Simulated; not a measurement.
# The substitutional impurity Sr_Al in Al2O3 (R-3c) at charge +1

Aim: the structure, spin and electronic states of Sr_Al in Al2O3 (R-3c) with charge +1. The model is a cell of 80 host atoms with 1 Al taken out and 1 Sr put in.

Method: plane-wave PAW DFT, PBEsol; relaxation and single points of a defect supercell at fixed charge in a uniform background.

### 1. The structure

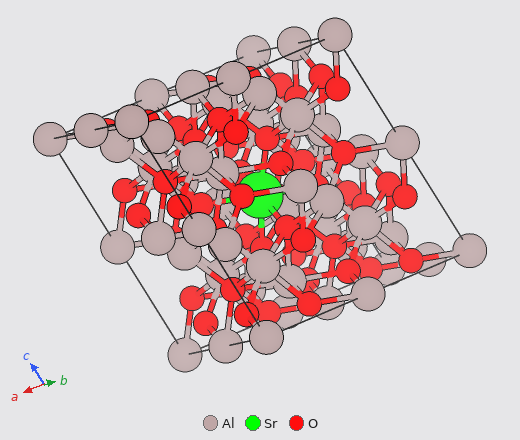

The cell as given, slightly off an axis (aluminium light grey, strontium green, oxygen red). Bonds to atoms that aren't drawn are left out. Some periodic images of atoms are drawn too.

The cell holds 80 atoms: 31 Al, 1 Sr and 48 O. Cell: a = 10.278 Å, b = 10.278 Å, c = 10.278 Å, α = 55.3°, β = 55.3°, γ = 55.3°. It derives from Al2O3 (space group R-3c). Nearest the centre at fractional (0.426, 0.426, 0.426): Sr2 at 0.00 Å, O49 at 1.86 Å, O20 at 1.86 Å, O26 at 1.86 Å, O47 at 1.97 Å, O25 at 1.97 Å, O18 at 1.97 Å, Al1 at 2.66 Å. The cell carries charge +1.

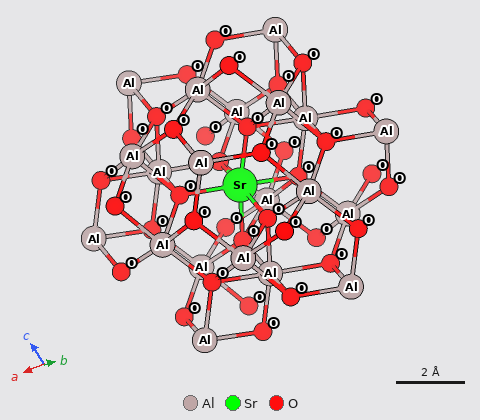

The atoms within 5 Å of the centre.

The host's dielectric constants go in as inputs: (3.29, 3.29, 3.26) for the electrons alone, (9.66, 9.66, 11.75) with the ions, from a response run on this crystal (DFPT, PBEsol) at that run's own cell.

The cell's shortest repeat is 9.5 Å.

### 2. Relaxing the atoms, PBEsol

Each atom starts 0.05 Å or so off its site in a random direction: a symmetric start keeps its symmetry, and would miss off-centre moves and Jahn–Teller distortions. Forces are taken at one point at (¼, ¼, ¼). The cell holds 1 electron fewer than the neutral one, with a uniform background that keeps it neutral on the whole.

qp1.relax/input.yaml

```yaml
crystal:
  lattice:
    - [4.77330533, 2.75586912, 8.67524507]
    - [-4.77330533, 2.75586912, 8.67524507]
    - [0.0, -5.51173823, 8.67524507]
  atoms:
    - { symbol: Al, position: [0.3239766, 0.3239766, 0.3239766] }
    - { symbol: Sr, position: [0.4260234, 0.4260234, 0.4260234] }
    - { symbol: Al, position: [0.0739766, 0.0739766, 0.0739766] }
    - { symbol: Al, position: [0.1760234, 0.1760234, 0.1760234] }
    - { symbol: O, position: [0.22208415, 0.02791585, 0.375] }
    - { symbol: O, position: [0.47208415, 0.125, 0.27791585] }
    - { symbol: O, position: [0.02791585, 0.375, 0.22208415] }
    - { symbol: O, position: [0.375, 0.22208415, 0.02791585] }
    - { symbol: O, position: [0.125, 0.27791585, 0.47208415] }
    - { symbol: O, position: [0.27791585, 0.47208415, 0.125] }
    - { symbol: Al, position: [0.3239766, 0.3239766, 0.8239766] }
    - { symbol: Al, position: [0.4260234, 0.4260234, 0.9260234] }
    - { symbol: Al, position: [0.0739766, 0.0739766, 0.5739766] }
    - { symbol: Al, position: [0.1760234, 0.1760234, 0.6760234] }
    - { symbol: O, position: [0.22208415, 0.02791585, 0.875] }
    - { symbol: O, position: [0.47208415, 0.125, 0.77791585] }
    - { symbol: O, position: [0.02791585, 0.375, 0.72208415] }
    - { symbol: O, position: [0.375, 0.22208415, 0.52791585] }
    - { symbol: O, position: [0.125, 0.27791585, 0.97208415] }
    - { symbol: O, position: [0.27791585, 0.47208415, 0.625] }
    - { symbol: Al, position: [0.3239766, 0.8239766, 0.3239766] }
    - { symbol: Al, position: [0.4260234, 0.9260234, 0.4260234] }
    - { symbol: Al, position: [0.0739766, 0.5739766, 0.0739766] }
    - { symbol: Al, position: [0.1760234, 0.6760234, 0.1760234] }
    - { symbol: O, position: [0.22208415, 0.52791585, 0.375] }
    - { symbol: O, position: [0.47208415, 0.625, 0.27791585] }
    - { symbol: O, position: [0.02791585, 0.875, 0.22208415] }
    - { symbol: O, position: [0.375, 0.72208415, 0.02791585] }
    - { symbol: O, position: [0.125, 0.77791585, 0.47208415] }
    - { symbol: O, position: [0.27791585, 0.97208415, 0.125] }
    - { symbol: Al, position: [0.3239766, 0.8239766, 0.8239766] }
    - { symbol: Al, position: [0.4260234, 0.9260234, 0.9260234] }
    - { symbol: Al, position: [0.0739766, 0.5739766, 0.5739766] }
    - { symbol: Al, position: [0.1760234, 0.6760234, 0.6760234] }
    - { symbol: O, position: [0.22208415, 0.52791585, 0.875] }
    - { symbol: O, position: [0.47208415, 0.625, 0.77791585] }
    - { symbol: O, position: [0.02791585, 0.875, 0.72208415] }
    - { symbol: O, position: [0.375, 0.72208415, 0.52791585] }
    - { symbol: O, position: [0.125, 0.77791585, 0.97208415] }
    - { symbol: O, position: [0.27791585, 0.97208415, 0.625] }
    - { symbol: Al, position: [0.8239766, 0.3239766, 0.3239766] }
    - { symbol: Al, position: [0.9260234, 0.4260234, 0.4260234] }
    - { symbol: Al, position: [0.5739766, 0.0739766, 0.0739766] }
    - { symbol: Al, position: [0.6760234, 0.1760234, 0.1760234] }
    - { symbol: O, position: [0.72208415, 0.02791585, 0.375] }
    - { symbol: O, position: [0.97208415, 0.125, 0.27791585] }
    - { symbol: O, position: [0.52791585, 0.375, 0.22208415] }
    - { symbol: O, position: [0.875, 0.22208415, 0.02791585] }
    - { symbol: O, position: [0.625, 0.27791585, 0.47208415] }
    - { symbol: O, position: [0.77791585, 0.47208415, 0.125] }
    - { symbol: Al, position: [0.8239766, 0.3239766, 0.8239766] }
    - { symbol: Al, position: [0.9260234, 0.4260234, 0.9260234] }
    - { symbol: Al, position: [0.5739766, 0.0739766, 0.5739766] }
    - { symbol: Al, position: [0.6760234, 0.1760234, 0.6760234] }
    - { symbol: O, position: [0.72208415, 0.02791585, 0.875] }
    - { symbol: O, position: [0.97208415, 0.125, 0.77791585] }
    - { symbol: O, position: [0.52791585, 0.375, 0.72208415] }
    - { symbol: O, position: [0.875, 0.22208415, 0.52791585] }
    - { symbol: O, position: [0.625, 0.27791585, 0.97208415] }
    - { symbol: O, position: [0.77791585, 0.47208415, 0.625] }
    - { symbol: Al, position: [0.8239766, 0.8239766, 0.3239766] }
    - { symbol: Al, position: [0.9260234, 0.9260234, 0.4260234] }
    - { symbol: Al, position: [0.5739766, 0.5739766, 0.0739766] }
    - { symbol: Al, position: [0.6760234, 0.6760234, 0.1760234] }
    - { symbol: O, position: [0.72208415, 0.52791585, 0.375] }
    - { symbol: O, position: [0.97208415, 0.625, 0.27791585] }
    - { symbol: O, position: [0.52791585, 0.875, 0.22208415] }
    - { symbol: O, position: [0.875, 0.72208415, 0.02791585] }
    - { symbol: O, position: [0.625, 0.77791585, 0.47208415] }
    - { symbol: O, position: [0.77791585, 0.97208415, 0.125] }
    - { symbol: Al, position: [0.8239766, 0.8239766, 0.8239766] }
    - { symbol: Al, position: [0.9260234, 0.9260234, 0.9260234] }
    - { symbol: Al, position: [0.5739766, 0.5739766, 0.5739766] }
    - { symbol: Al, position: [0.6760234, 0.6760234, 0.6760234] }
    - { symbol: O, position: [0.72208415, 0.52791585, 0.875] }
    - { symbol: O, position: [0.97208415, 0.625, 0.77791585] }
    - { symbol: O, position: [0.52791585, 0.875, 0.72208415] }
    - { symbol: O, position: [0.875, 0.72208415, 0.52791585] }
    - { symbol: O, position: [0.625, 0.77791585, 0.97208415] }
    - { symbol: O, position: [0.77791585, 0.97208415, 0.625] }
  host:
    repeats: [2, 2, 2]
    atoms:
      - { symbol: Al, position: [0.6479532, 0.6479532, 0.6479532] }
      - { symbol: Al, position: [0.8520468, 0.8520468, 0.8520468] }
      # ... 8 more atoms of the perfect host
total_charge: 1
basis:
  ecutwfc: 420
  xc_grid: 2
hamiltonian:
  xc: pbesol
  pseudopotentials: { kind: paw, paw: { folder: soft_1 }, xc_functional: pbe }
kpoints:
  mp_grid: { grid: [1, 1, 1], shift: [0.25, 0.25, 0.25] }
scf:
  occupations: { method: fixed }
  max_iter: 100
output:
  forces: true
  charged_corrections:
    epsilon: [3.29, 3.29, 3.26]
    static_epsilon: [9.66, 9.66, 11.75]
    defect_position: [0.426023, 0.426023, 0.426023]
relax:
  f_tol: 0.02
  max_steps: 80
  random_displacement: { amplitude: 0.05, seed: 2354 }
checkpoint:
  write: "../qp1.relax.run"
  compress: false
  write_wavefunctions: true
  write_every: 100000
```

On the command line:

```bash
> dft run input.yaml --threads 4 --pin off --max-ram 7536MiB --backend cpu --events-out ev --progress --plain --runs-dir out
```

Numbers of over 12 decimals in the logs are rounded to 6 here.

Log:

```text
[... repeated set-up lines and file paths are left out, and long positions are rounded to six places ...]
Engine: dft, aarch64-unknown-linux-gnu
Pseudopotentials: kind: paw
Pseudopotential: Al, paw, valence charge 3, recommended cutoff 420 eV (normal), soft_1/Al.paw
Pseudopotential: Sr, paw, valence charge 10, recommended cutoff 420 eV (normal), soft_1/Sr.paw
Pseudopotential: O, paw, valence charge 6, recommended cutoff 420 eV (normal), soft_1/O.paw
Functional definition: PBEsol
  exchange = pbesol_x
  correlation = pbesol_c
Crystal: 80 atoms, lattice volume = 684.717 Å³
Basis set: ecut = 420 eV, 13355 PW (Γ), exchange–correlation on 144×144×144 points (8 copies of the dense FFT grid, shifted against one another)
Bands: 275, of which v1, the nominal top of the filled ones, is band 195 counted from 1 (194 counted from 0)
Symmetry: 1 space group operations
k-points: 1
Non-local potential: Al, projectors of the file, l = 0: 2, l = 1: 2, l = 2: 1
Non-local potential: Sr, projectors of the file, l = 0: 3, l = 1: 2, l = 2: 2
Non-local potential: O, projectors of the file, l = 0: 2, l = 1: 2, l = 2: 1
PAW form: soft (Blöchl's): semilocal exchange-correlation on the pseudo side does not see the compensation charge
PAW frozen core: Al, regenerated for the run's functional, and the local potential with it (the file was generated under x = pbe(κ = 0.804, μ = 0.219515), c = pbe(β = 0.066725))
PAW frozen core: Sr, regenerated for the run's functional, and the local potential with it (the file was generated under x = pbe(κ = 0.804, μ = 0.219515), c = pbe(β = 0.066725))
PAW frozen core: O, regenerated for the run's functional, and the local potential with it (the file was generated under x = pbe(κ = 0.804, μ = 0.219515), c = pbe(β = 0.066725))
PAW one-centre angular grid: Al, 110 points (default); XC on 64 Gauss nodes
PAW one-centre angular grid: Sr, 110 points (default); XC on 64 Gauss nodes
PAW one-centre angular grid: O, 110 points (default); XC on 64 Gauss nodes
Initial density: superposition of atomic densities (chi_scale 0.1, normalization cell, long waves kept (reshape's long-wave potential 0.27 eV rms))
Initial wavefunctions: pseudopotential atomic-orbital guess
Functional: x = pbesol(κ = 0.804, μ = 0.123457), c = pbesol(β = 0.046)
SCF iter   1: F=—  HF=-46830.390891 eV  |F-HF|=—  |Δ(HF+E_count)|=         —  Δρ=1.24e-1  dr2=1.33e2  ethr=3.10e-3  ⟨swp⟩=7.0  Hψ=1049  notcnv=0  defer=76
preconditioner: auto → Resta (q_TF=auto, 2.484 Å⁻¹)  ε∞=3.3  [insulator: Δε(μ)=0.028 eV  Ē_g=18.297 eV  n_scr=174 (ndim 8)  ℏωp=28.0 eV  f_vac=0.000  ε∞_Penn≈3.3]
SCF iter   2: F=—  HF=-46794.978613 eV  |F-HF|=—  |Δ(HF+E_count)|=    3.54e1  Δρ=5.17e-2  dr2=1.45e1  ethr=3.10e-3  ⟨swp⟩=3.0  Hψ=488  notcnv=0  defer=77
SCF iter   3: F=—  HF=-46794.490640 eV  |F-HF|=—  |Δ(HF+E_count)|=   4.88e-1  Δρ=4.58e-2  dr2=1.25e1  ethr=3.10e-3  ⟨swp⟩=2.0  Hψ=481  notcnv=0  defer=77
SCF iter   4: F=—  HF=-46792.548148 eV  |F-HF|=—  |Δ(HF+E_count)|=    1.94e0  Δρ=3.46e-2  dr2=7.98e0  ethr=3.10e-3  ⟨swp⟩=2.0  Hψ=395  notcnv=0  defer=78
SCF iter   5: F=—  HF=-46793.208648 eV  |F-HF|=—  |Δ(HF+E_count)|=   6.61e-1  Δρ=3.85e-2  dr2=9.66e0  ethr=2.05e-3  ⟨swp⟩=2.0  Hψ=479  notcnv=0  defer=78
SCF iter   6: F=—  HF=-46792.327180 eV  |F-HF|=—  |Δ(HF+E_count)|=   8.81e-1  Δρ=3.15e-2  dr2=7.26e0  ethr=2.05e-3  ⟨swp⟩=2.0  Hψ=203  notcnv=0  defer=78
SCF iter   7: F=—  HF=-46792.605987 eV  |F-HF|=—  |Δ(HF+E_count)|=   2.79e-1  Δρ=3.22e-2  dr2=7.51e0  ethr=1.86e-3  ⟨swp⟩=2.0  Hψ=284  notcnv=0  defer=77
SCF iter   8: F=—  HF=-46792.207702 eV  |F-HF|=—  |Δ(HF+E_count)|=   3.98e-1  Δρ=2.82e-2  dr2=5.82e0  ethr=1.86e-3  ⟨swp⟩=2.0  Hψ=200  notcnv=0  defer=77
SCF iter   9: F=—  HF=-46792.139329 eV  |F-HF|=—  |Δ(HF+E_count)|=   6.84e-2  Δρ=2.82e-2  dr2=5.89e0  ethr=1.49e-3  ⟨swp⟩=2.0  Hψ=200  notcnv=0  defer=77
SCF iter  10: F=—  HF=-46791.951439 eV  |F-HF|=—  |Δ(HF+E_count)|=   1.88e-1  Δρ=2.19e-2  dr2=3.56e0  ethr=1.49e-3  ⟨swp⟩=1.0  Hψ=283  notcnv=0  defer=76
SCF iter  11: F=—  HF=-46791.874235 eV  |F-HF|=—  |Δ(HF+E_count)|=   7.72e-2  Δρ=2.26e-2  dr2=3.75e0  ethr=9.12e-4  ⟨swp⟩=2.0  Hψ=200  notcnv=0  defer=76
SCF iter  12: F=—  HF=-46791.804696 eV  |F-HF|=—  |Δ(HF+E_count)|=   6.95e-2  Δρ=3.26e-3  dr2=6.72e-2  ethr=9.12e-4  ⟨swp⟩=1.0  Hψ=199  notcnv=0  defer=76
SCF iter  13: F=—  HF=-46791.812311 eV  |F-HF|=—  |Δ(HF+E_count)|=   7.62e-3  Δρ=1.02e-2  dr2=7.18e-1  ethr=1.72e-5  ⟨swp⟩=2.0  Hψ=201  notcnv=0  defer=78
SCF iter  14: F=—  HF=-46791.808636 eV  |F-HF|=—  |Δ(HF+E_count)|=   3.68e-3  Δρ=8.78e-3  dr2=5.43e-1  ethr=1.72e-5  ⟨swp⟩=2.0  Hψ=200  notcnv=0  defer=77
SCF iter  15: F=—  HF=-46791.808668 eV  |F-HF|=—  |Δ(HF+E_count)|=   3.20e-5  Δρ=1.04e-2  dr2=7.56e-1  ethr=1.72e-5  ⟨swp⟩=3.0  Hψ=397  notcnv=0  defer=78
SCF iter  16: F=—  HF=-46791.800335 eV  |F-HF|=—  |Δ(HF+E_count)|=   8.33e-3  Δρ=2.10e-3  dr2=2.52e-2  ethr=1.72e-5  ⟨swp⟩=2.0  Hψ=200  notcnv=0  defer=77
SCF iter  17: F=—  HF=-46791.800102 eV  |F-HF|=—  |Δ(HF+E_count)|=   2.33e-4  Δρ=1.69e-3  dr2=1.84e-2  ethr=6.45e-6  ⟨swp⟩=2.0  Hψ=200  notcnv=0  defer=77
SCF iter  18: F=—  HF=-46791.799713 eV  |F-HF|=—  |Δ(HF+E_count)|=   3.90e-4  Δρ=1.80e-3  dr2=2.16e-2  ethr=4.72e-6  ⟨swp⟩=2.0  Hψ=200  notcnv=0  defer=77
SCF iter  19: F=—  HF=-46791.799477 eV  |F-HF|=—  |Δ(HF+E_count)|=   2.36e-4  Δρ=1.10e-3  dr2=8.60e-3  ethr=4.72e-6  ⟨swp⟩=1.0  Hψ=199  notcnv=0  defer=77
SCF iter  20: F=—  HF=-46791.799952 eV  |F-HF|=—  |Δ(HF+E_count)|=   4.75e-4  Δρ=1.23e-3  dr2=1.10e-2  ethr=2.20e-6  ⟨swp⟩=1.0  Hψ=275  notcnv=0  defer=77
SCF iter  21: F=—  HF=-46791.799839 eV  |F-HF|=—  |Δ(HF+E_count)|=   1.12e-4  Δρ=2.63e-4  dr2=4.94e-4  ethr=2.20e-6  ⟨swp⟩=1.0  Hψ=199  notcnv=0  defer=77
SCF iter  22: F=—  HF=-46791.799835 eV  |F-HF|=—  |Δ(HF+E_count)|=   4.53e-6  Δρ=3.96e-5  dr2=1.03e-5  ethr=1.27e-7  ⟨swp⟩=1.0  Hψ=199  notcnv=0  defer=77
SCF iter  23: F=—  HF=-46791.799835 eV  |F-HF|=—  |Δ(HF+E_count)|=   2.98e-8  Δρ=3.86e-5  dr2=1.06e-5  ethr=2.56e-9  ⟨swp⟩=4.0  Hψ=814  notcnv=0
SCF iter  24: F=-46791.799834 eV  HF=-46791.799835 eV  |F-HF|=2.03e-7  |Δ(HF+E_count)|=   2.02e-7  Δρ=6.13e-6  dr2=2.44e-7  ethr=2.56e-9  ⟨swp⟩=2.0  Hψ=673  notcnv=0
SCF 1 converged in 24 iterations: F = -46791.799834 eV  dr2 = 2.44e-7
  greatest PAW one-centre occupation: 0.992 electrons in one spin orbital (limit 2), on the Sr atom at site 1 (counted from 0), in its partial waves of l = 0
relax step   1: F+E_penalty+E_count = -46791.79983445 eV  Δ(F+E_penalty+E_count) = +0.000e0 eV  max|allowed force component| = 6.928e0 eV/Å  Δτ_max = 0.0000 Å  (24 SCF iters, dr2 threshold 1.00e-5 eV, accepted)
[...]
relax step   2: F+E_penalty+E_count = -46797.73319227 eV  Δ(F+E_penalty+E_count) = -5.933e0 eV  max|allowed force component| = 2.836e0 eV/Å  Δτ_max = 0.1960 Å  (14 SCF iters, dr2 threshold 1.00e-4 eV, accepted)
relax step   3: F+E_penalty+E_count = -46799.60892078 eV  Δ(F+E_penalty+E_count) = -1.876e0 eV  max|allowed force component| = 2.977e0 eV/Å  Δτ_max = 0.2000 Å  (12 SCF iters, dr2 threshold 1.00e-4 eV, accepted)
relax step   4: F+E_penalty+E_count = -46800.29184001 eV  Δ(F+E_penalty+E_count) = -6.829e-1 eV  max|allowed force component| = 8.090e-1 eV/Å  Δτ_max = 0.2000 Å  (15 SCF iters, dr2 threshold 1.00e-4 eV, accepted)
relax step   5: F+E_penalty+E_count = -46800.38000051 eV  Δ(F+E_penalty+E_count) = -8.816e-2 eV  max|allowed force component| = 2.864e-1 eV/Å  Δτ_max = 0.1073 Å  (15 SCF iters, dr2 threshold 4.83e-5 eV, accepted)
relax step   6: F+E_penalty+E_count = -46800.39815053 eV  Δ(F+E_penalty+E_count) = -1.815e-2 eV  max|allowed force component| = 4.093e-2 eV/Å  Δτ_max = 0.0266 Å  (11 SCF iters, dr2 threshold 6.06e-6 eV, accepted)
[...]
relax step   7: F+E_penalty+E_count = -46800.39872589 eV  Δ(F+E_penalty+E_count) = -5.754e-4 eV  max|allowed force component| = 1.029e-2 eV/Å  Δτ_max = 0.0037 Å  (12 SCF iters, accepted)
NSCF: frozen V_eff on 1 k-points
the band table was solved once a step of the walk had ended and its energy, with any forces and stress, was formed, with the checks that follow a solve (1442 applications of the Hamiltonian). They found nothing against the state; [...]
SCF converged after 12 iterations
Free energy (F): -46800.398726 eV
Harris-Foulkes:  -46800.398726 eV  (|F-HF|=1.18e-8)
Internal energy: -46800.398726 eV  (E = F + TS)
E sigma→0 (E₀):  -46800.398726 eV
Fermi energy:    8.034576 eV
--- Per-component energies (eV) ---
  E_band       = 461.106868
  E_kinetic    = 9306.357318
  E_local      = -16072.315044  (includes V_loc(G=0)·N_el)
  E_nonlocal   = 3056.926947
  E_hartree    = 5984.902890
  E_xc         = -4812.183239
  E_vxc        = -5534.868272  (∫ρ·V_xc dr)
  E_paw        = -24362.225785  (= ΣΔE_a)
  E_vpaw       = -2264.837685  (= ΣTr[D̂ρ^β])
  E_aug_tail   = 0.037899  (compensation charges beyond the density's cutoff)
  E_ewald      = -19904.321190
  E_core_change = 2.421479  (= ΣΔE_core)
  E_smearing   = -0.000000  (= −TS)
  E_closure    = 0.000000  (closes the sum)
  E_deformation_potential = 18.982840  (in the stress; not in F)
  Σ components = -46800.398726   (vs F -46800.398726, Δ=0.00e0)
--- Forces (eV/Å), atoms counted from 1 ---
  atom   1  Al     0.00042562    -0.00055882     0.00165263
  atom   2  Sr     0.00063726    -0.00202956    -0.00421195
  [... 15 atoms left out ...]
  atom  18  O      0.00346265    -0.00146075    -0.00124597
  [... 1 atom left out ...]
  atom  20  O     -0.00143366    -0.00044392    -0.00132512
  [... 4 atoms left out ...]
  atom  25  O     -0.00107367    -0.00135361    -0.00036415
  atom  26  O      0.00351940     0.00850117     0.00200529
  [... 20 atoms left out ...]
  atom  47  O      0.00035221     0.00137091     0.00009113
  [... 1 atom left out ...]
  atom  49  O      0.00053020    -0.00133923     0.00177857
  [... 3 atoms left out ...]
  atom  53  Al    -0.00312601     0.00305577    -0.00593372
  [... 9 atoms left out ...]
  atom  63  Al    -0.00163088    -0.00771871    -0.00029192
  [... 17 atoms left out ...]
  max |Σ_I F_I| component: 8.93e-5 eV/Å
--- Charged-cell corrections in eV (Makov–Payne, q = +1.000 e, ε = [9.660, 9.660, 11.750]) ---
  F (periodic)     = -46800.398726  (uncorrected; the corrections below are reported, never added to it)
  E_corr1          = +0.228800  (monopole, q²α_M/2ε̄L, of the cell on which ε is isotropic)
  F Makov-Payne    = -46800.169926  (F + E_corr1; no measured alignment; for a localised charge, not one spread in a band: unchecked)
  no potential alignment in this run, which stands beside a crystal: run the host's input off dft write-host-input, and read the two finished runs by dft place-levels (neither reads a slab, a wire or a sheet, whose cell leaves a vacuum)
--- Band table (eV) ---
  k-point 0: bands = ["-22.9367", "-11.3591", "-10.8493", "-10.7401", [... 267 left out ...] "20.6687", "20.6827", "20.7926", "20.7937"]
--- Relaxed structure (7 steps of the walk, 7 accepted, 0 SCFs on fresh bases) ---
  F+E_penalty+E_count = -46800.39872589 eV   max|allowed force component| = 1.029e-2 eV/Å
  atoms:
    - { symbol: Al, position: [0.326517, 0.326688, 0.327314] }
    - { symbol: Sr, position: [0.443267, 0.443174, 0.443681] }
    [... 15 atoms left out ...]
    - { symbol: O, position: [0.378343, 0.207145, 0.530215] }
    [... 1 atom left out ...]
    - { symbol: O, position: [0.230459, 0.474537, 0.672989] }
    [... 4 atoms left out ...]
    - { symbol: O, position: [0.206957, 0.529569, 0.379167] }
    - { symbol: O, position: [0.474264, 0.672575, 0.231057] }
    [... 20 atoms left out ...]
    - { symbol: O, position: [0.529401, 0.378529, 0.207677] }
    [... 1 atom left out ...]
    - { symbol: O, position: [0.672377, 0.230312, 0.475302] }
    [... 3 atoms left out ...]
    - { symbol: Al, position: [0.576334, 0.064725, 0.574694] }
    [... 9 atoms left out ...]
    - { symbol: Al, position: [0.573793, 0.576542, 0.065330] }
    [... 17 atoms left out ...]
```

Run time: 2.3 min. Hardware: 4 threads of Arm Neoverse V1, shared host; peak memory 1.4 GiB; 5.8 min of CPU time.

[end of part 1 of 2]

[Logs are printed without paths, hosts, clocks, repeated set-up lines and the standing remarks that a program may print on its own settings, such as how far it seeks lower states.]

[Hosts, paths, dates, database ids (printed as entryN), source tags and the programs' standing remarks are cut or masked in the printed files.]

[A defect's name tells the site on which it was built; relaxed atoms can leave that site.]

[For some hosts the program warned that the k-mesh of the response run may be too coarse for force constants and the static dielectric constant; such warnings are not shown here.]
